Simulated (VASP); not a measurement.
# Zone-centre vibrations of ZrS₂

ZrS₂ (space group P3̄m1, No. 164), a = 3.684 Å and c = 6.658 Å. Zone-centre modes computed with PBE in VASP, at the computed lattice constants. Each line is drawn with a width of 6 cm⁻¹, chosen for the plot; the lines are those of transverse modes, and the longitudinal ones of polar modes lie higher.

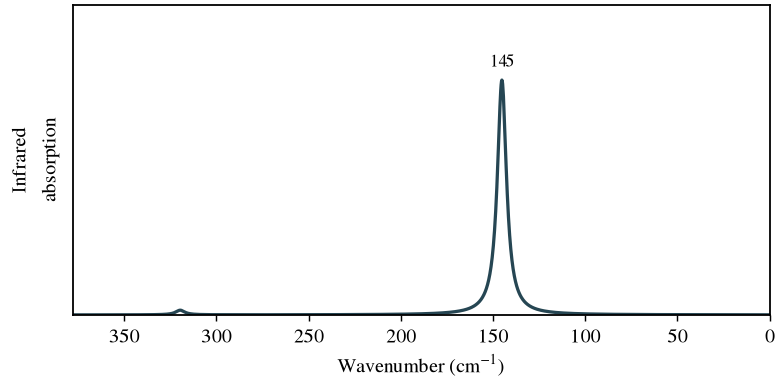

Of the 9 modes at the zone centre three are acoustic. The other 6 lie at four frequencies. The strongest infrared line is the one at 145.2 cm⁻¹.

Its layers are held together partly by dispersion forces, which PBE leaves out, so spacings and soft modes between them are uncertain.

The run (VASP, DFPT phonons and dielectric response, PBE, ZrS2, 3 atoms, k-mesh 10×10×6, cutoff 450 eV) took 22 min on 2 MPI ranks of AMD EPYC 9R45 (Zen 5), shared host.
